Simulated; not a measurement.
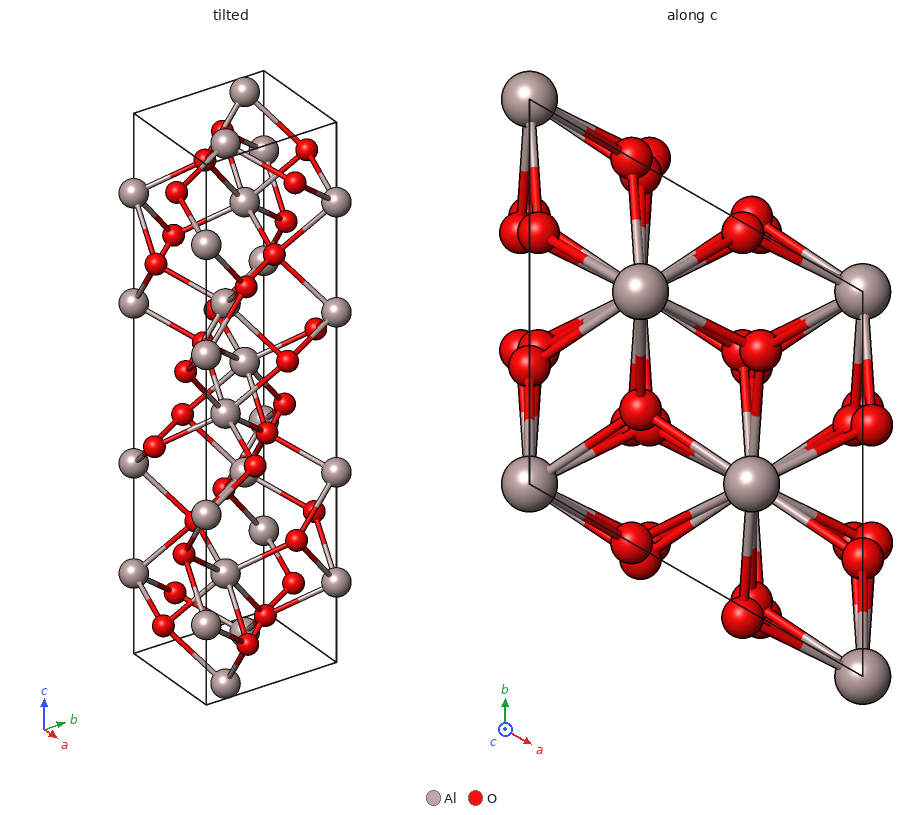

Shown here is a ball-and-stick view of the crystal, taken slightly off an axis and along the c axis. The edges of the conventional unit cell are marked.

Al2O3, space group R-3c (No. 167), a = 4.76 Å, b = 4.76 Å, c = 13.00 Å, α = 90.00°, β = 90.00°, γ = 120.00°.

Results below were computed with DFT r2SCAN, scalar-relativistic, plane waves, PAW; the settings were plane-wave cutoff 500 eV, k-points about 0.27 Å⁻¹ apart, Gaussian smearing of 0.02 eV, no spin polarisation.

Question: How large a gap does the method give, if there is one?

Answer: An insulator at this level, with a gap of 7.13 eV on the k-mesh (the true edges may lie between mesh points, so the gap can be somewhat smaller).

Provenance: a structure as deposited in the Crystallography Open Database. The atoms were relaxed in a fixed cell with the program, DFT r2SCAN, scalar-relativistic, plane waves, PAW.

Cost: the r2SCAN relaxation behind this (10 atoms in its input) took 22 s (wall time) on 2 threads of Arm Neoverse V2, with a peak memory of 0.68 GiB. The host was shared, and the program was a development build.
